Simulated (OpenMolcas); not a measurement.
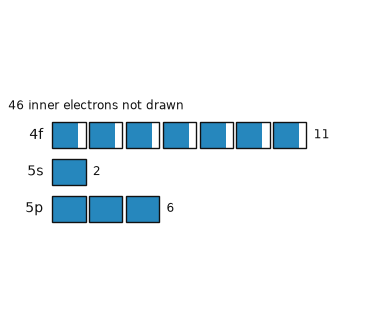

**Figure 1.** The outer shells of the leading configuration of the lowest level: a box for each of the 2l + 1 orbitals, shaded by the share of the shell that is filled, with the electron count at the right.

Multiconfigurational calculation for Er³⁺ (part 1 of 2)

Er³⁺, among 6 point charges of −0.5 e at 2.79 Å, trigonal prism (D3h), axial distortion 0.98, whose field is part of the energies. Computed at this level: state-averaged CASSCF, active space 11 electrons in the shell 4f, basis ANO-RCC-VDZP, DKH2 scalar Hamiltonian, spin-orbit coupling by RASSI with atomic mean-field integrals (OpenMolcas).

## Input file
```
&GATEWAY
Coord
1

Er 0.0 0.0 0.0
Basis=ANO-RCC-VDZP
Group=NoSym
NoMove
AngMom=0.0 0.0 0.0
AMFI
XField
6 Angstrom 0
2.077214 0.000000 1.862600 -0.500000
-1.038607 1.798920 1.862600 -0.500000
-1.038607 -1.798920 1.862600 -0.500000
2.077214 0.000000 -1.862600 -0.500000
-1.038607 1.798920 -1.862600 -0.500000
-1.038607 -1.798920 -1.862600 -0.500000
&SEWARD
&RASSCF
FileOrb=start.orb
Symmetry=1
Spin=4
nActEl=11 0 0
Inactive=27
Ras2=7
CIRoot=35 35 1
SDav=35
CIMx=300
Iter=120 100
PrWF=0.3
OrbListing=Nothing
MaxOrb=0
>>> COPY $Project.JobIph JOB001
&RASSCF
FileOrb=start.orb
Symmetry=1
Spin=2
nActEl=11 0 0
Inactive=27
Ras2=7
CIRoot=112 112 1
SDav=112
CIMx=300
Iter=120 100
PrWF=0.3
OrbListing=Nothing
MaxOrb=0
CIOnly
>>> COPY $Project.JobIph JOB002
&RASSI
NrOfJobIphs=2 30 71
1 2 3 4 5 6 7 8 9 10 11 12 13 14 15 16 17 18 19 20 21 22 23 24 25 26 27
28 29 30
1 2 3 4 5 6 7 8 9 10 11 12 13 14 15 16 17 18 19 20 21 22 23 24 25 26 27
28 29 30 31 32 33 34 35 36 37 38 39 40 41 42 43 44 45 46 47 48 49 50 51
52 53 54 55 56 57 58 59 60 61 62 63 64 65 66 67 68 69 70 71
IphNames
JOB001
JOB002
EJob
SpinOrbit
DIPRint=1.0
SOCoupling=1000.0
Subsets=2
Property=9
'ANGMOM' 1 'ANGMOM' 2 'ANGMOM' 3 'MLTPL  1' 1 'MLTPL  1' 2 'MLTPL  1' 3
'AMFI' 1 'AMFI' 2 'AMFI' 3
SOProperty=3
'ANGMOM' 1 'ANGMOM' 2 'ANGMOM' 3
```

The file start.orb holds starting orbitals from an earlier step. A driver script formed the levels outside the program, from RASSI's spin-orbit matrix and the active-space energies, averaged over the components of each term or state.

Command:
```bash
OMP_NUM_THREADS=1 MOLCAS_MEM=2252 MOLCAS_PROJECT=a pymolcas a.inp > a.log  # once for each step of the input, in one work folder
```

## Log (extracts)
```
--- SEWARD ---
Basis set label: ER.ANO-RCC...7S6P4D2F1G.

      Electronic valence basis set:
      ------------------
      Associated Effective Charge  68.000000 au
      Associated Actual Charge     68.000000 au
      Nuclear Model: Point charge

      Shell  nPrim  nBasis  Cartesian Spherical Contaminant
         s      25       7        X
         p      22       6        X
         d      15       4                 X
         f      11       2                 X
         g       4       1                 X
                  Relativistic Douglas-Kroll-Hess integrals:
                    - DKH order of Hamiltonian: 2
                    - DKH order of Properties : 0
                  Atomic mean-field integrals
--- RASSCF ---
Wave function specifications:
      -----------------------------

      Number of closed shell electrons          54
      Number of electrons in active shells      11
      Max number of holes in RAS1 space          0
      Max nr of electrons in RAS3 space          0
      Number of inactive orbitals               27
      Number of active orbitals                  7
      Number of secondary orbitals              34
      Spin quantum number                      1.5
      State symmetry                             1
Orbital specifications:
      -----------------------

      Symmetry species                           1
                                                 a
      Frozen orbitals                            0
      Inactive orbitals                         27
      Active orbitals                            7
      RAS1 orbitals                              0
      RAS2 orbitals                              7
      RAS3 orbitals                              0
      Secondary orbitals                        34
      Deleted orbitals                           0
      Number of basis functions                 68
      Number of CSFs                            35
      Number of root(s) required                35
      Iter CI   SX   CI       RASSCF       Energy    max ROT     max BLB   max BLB  Level Ln srch  Step   QN
          iter iter root      energy       change     param      element    value   shift minimum  type update
 Nr of preliminary CI iterations:   1
      Total energies have been shifted. Add               -13000.00 au
        1   1    7    0   -74.41885127    0.00E+00  -6.55E-02   32  57 1  3.66E-01*  0.00   0.00    SX    NO
        2   1    8    0   -74.45171149   -3.29E-02* -7.27E-02   28  53 1 -3.65E-01*  0.00   0.00    SX    NO
        3   1    7    0   -74.43137379    2.03E-02* -7.33E-02   33  58 1  4.08E-01*  0.00   0.00    SX    NO
        4   1    8    0   -74.43785234   -6.48E-03*  7.51E-02   28  53 1 -3.80E-01*  0.02   0.00    SX    NO
        5   1    7    0   -74.42003878    1.78E-02*  4.07E-02   28  53 1  4.26E-01*  0.00   0.49    SX   YES
        6   1    6    0   -74.57038165   -1.50E-01*  2.59E-03   34  59 1 -2.43E-02*  0.00   0.94    QN   YES
        7   1    6    0   -74.57097567   -5.94E-04*  5.41E-04   34  59 1  5.38E-03*  0.00   0.85    QN   YES
        8   1    4    0   -74.57099815   -2.25E-05* -3.00E-05   26  41 1  1.56E-04*  0.00   1.02    QN   YES
        9   1    4    0   -74.57099821   -5.77E-08*  3.72E-06   26  41 1  2.17E-05   0.00   1.10    QN   YES
       10   1    3    0   -74.57099821   -7.29E-10  -9.91E-07   33  46 1 -1.29E-06   0.00   1.02    QN   YES
      Convergence after 10 iterations
       11   1    3    0   -74.57099821    0.00E+00  -9.91E-07   29  44 1  5.02E-07   0.00   1.02    QN   YES
      Natural orbitals and occupation numbers for root  1
      sym 1:   1.722731   1.334666   1.837457   1.214893   1.837457   1.334666   1.718131
      Natural orbitals and occupation numbers for root  2
      sym 1:   1.231680   1.417679   1.964134   1.618184   1.411337   1.588664   1.768323
      Natural orbitals and occupation numbers for root  3
      sym 1:   1.772559   1.583683   1.416318   1.227444   1.965062   1.426896   1.608038
::    RASSCF root number  1 Total energy: -13074.65393387
::    RASSCF root number  2 Total energy: -13074.65391112
::    RASSCF root number  3 Total energy: -13074.65391112
::    RASSCF root number  4 Total energy: -13074.65384607
::    RASSCF root number  5 Total energy: -13074.65384607
::    RASSCF root number  6 Total energy: -13074.65375277
::    RASSCF root number  7 Total energy: -13074.65374397
::    RASSCF root number  8 Total energy: -13074.65363544
::    RASSCF root number  9 Total energy: -13074.65363544
::    RASSCF root number 10 Total energy: -13074.65353348
::    RASSCF root number 11 Total energy: -13074.65353348
::    RASSCF root number 12 Total energy: -13074.65347926
::    RASSCF root number 13 Total energy: -13074.65347925
::    RASSCF root number 14 Total energy: -13074.57134737
::    RASSCF root number 15 Total energy: -13074.57134264
::    RASSCF root number 16 Total energy: -13074.57100135
::    RASSCF root number 17 Total energy: -13074.57094811
::    RASSCF root number 18 Total energy: -13074.57094811
::    RASSCF root number 19 Total energy: -13074.57082459
::    RASSCF root number 20 Total energy: -13074.57082459
::    RASSCF root number 21 Total energy: -13074.57080263
::    RASSCF root number 22 Total energy: -13074.52382480
::    RASSCF root number 23 Total energy: -13074.52381922
::    RASSCF root number 24 Total energy: -13074.52377405
::    RASSCF root number 25 Total energy: -13074.52377405
::    RASSCF root number 26 Total energy: -13074.52368554
::    RASSCF root number 27 Total energy: -13074.52368554
::    RASSCF root number 28 Total energy: -13074.52367890
::    RASSCF root number 29 Total energy: -13074.52367890
::    RASSCF root number 30 Total energy: -13074.52364590
--- RASSCF ---
Wave function specifications:
      -----------------------------

      Number of closed shell electrons          54
      Number of electrons in active shells      11
      Max number of holes in RAS1 space          0
      Max nr of electrons in RAS3 space          0
      Number of inactive orbitals               27
      Number of active orbitals                  7
      Number of secondary orbitals              34
      Spin quantum number                      0.5
      State symmetry                             1
Orbital specifications:
      -----------------------

      Symmetry species                           1
                                                 a
      Frozen orbitals                            0
      Inactive orbitals                         27
      Active orbitals                            7
      RAS1 orbitals                              0
      RAS2 orbitals                              7
      RAS3 orbitals                              0
      Secondary orbitals                        34
      Deleted orbitals                           0
      Number of basis functions                 68
      Number of CSFs                           112
      Number of root(s) required               112
      Iter CI   SX   CI       RASSCF       Energy    max ROT     max BLB   max BLB  Level Ln srch  Step   QN
          iter iter root      energy       change     param      element    value   shift minimum  type update
 Nr of preliminary CI iterations:   1
        1   1    0    0-13074.44609295    0.00E+00   0.00E+00   32  57 1 -1.11E-02*  0.00   0.00    SX    NO
      Natural orbitals and occupation numbers for root  1
      sym 1:   1.608685   1.545444   1.559544   1.573014   1.545444   1.559463   1.608406
      Natural orbitals and occupation numbers for root  2
      sym 1:   1.608685   1.545444   1.559463   1.573014   1.545444   1.559544   1.608406
      Natural orbitals and occupation numbers for root  3
      sym 1:   1.581787   1.574180   1.591140   1.506735   1.590913   1.574179   1.581066
::    RASSCF root number  1 Total energy: -13074.57252196
::    RASSCF root number  2 Total energy: -13074.57252196
::    RASSCF root number  3 Total energy: -13074.57248481
::    RASSCF root number  4 Total energy: -13074.57248481
::    RASSCF root number  5 Total energy: -13074.57244546
::    RASSCF root number  6 Total energy: -13074.57244469
::    RASSCF root number  7 Total energy: -13074.57241082
::    RASSCF root number  8 Total energy: -13074.57241082
::    RASSCF root number  9 Total energy: -13074.57238790
::    RASSCF root number 10 Total energy: -13074.57238790
::    RASSCF root number 11 Total energy: -13074.57237988
::    RASSCF root number 12 Total energy: -13074.54576580
::    RASSCF root number 13 Total energy: -13074.54576580
::    RASSCF root number 14 Total energy: -13074.54556850
::    RASSCF root number 15 Total energy: -13074.54556814
::    RASSCF root number 16 Total energy: -13074.54539466
::    RASSCF root number 17 Total energy: -13074.54539466
::    RASSCF root number 18 Total energy: -13074.54527827
::    RASSCF root number 19 Total energy: -13074.54527827
::    RASSCF root number 20 Total energy: -13074.54523767
::    RASSCF root number 21 Total energy: -13074.53157098
::    RASSCF root number 22 Total energy: -13074.53153568
::    RASSCF root number 23 Total energy: -13074.53153568
::    RASSCF root number 24 Total energy: -13074.53143239
::    RASSCF root number 25 Total energy: -13074.53143239
::    RASSCF root number 26 Total energy: -13074.53126876
::    RASSCF root number 27 Total energy: -13074.53126874
::    RASSCF root number 28 Total energy: -13074.53105710
::    RASSCF root number 29 Total energy: -13074.53105710
::    RASSCF root number 30 Total energy: -13074.53081410
```

(Continued in part 2.) Outcome of the run: converged.

Time and hardware: the OpenMolcas run behind this took 37 s (wall time) on one thread of Arm Neoverse V1. The host was shared with other jobs.
